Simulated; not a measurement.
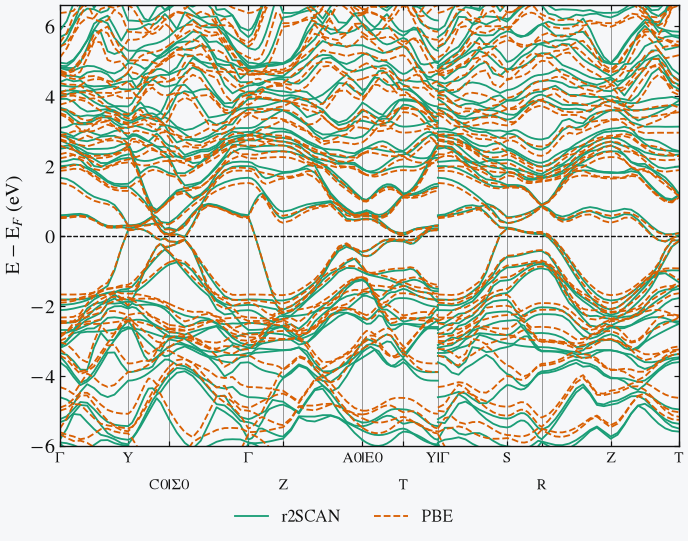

Band structures of Ta3TiGe8, space group C222, 12 atoms in the cell, by two methods on the same cell. Each is counted from its own Fermi level.

Q: What changes from one method to the other?

A: Both give a metal. The 11 bands that come within 1 eV of the Fermi level differ by 0.09 eV on average and by 0.27 eV at most (at Γ).

Settings. r2SCAN: DFT r2SCAN, scalar-relativistic, plane waves, PAW, no spin polarisation, 8×8×4 k mesh, 500 eV cutoff. PBE: DFT PBE, scalar-relativistic, plane waves, PAW, no spin polarisation, 8×8×4 k mesh, 420 eV cutoff, Gaussian smearing of 0.1 eV.

The structure is an invented one, so it need not be a known or stable phase. Spin-orbit coupling is left out, which matters for Ta.

Of two timed runs behind this (inputs of 12 atoms), the shorter took 3.6 min of wall time and the longer 6 min, on 4 threads of Intel Xeon at 2.5 GHz (Skylake/Cascade Lake). The hosts were shared, and the program was a development build.
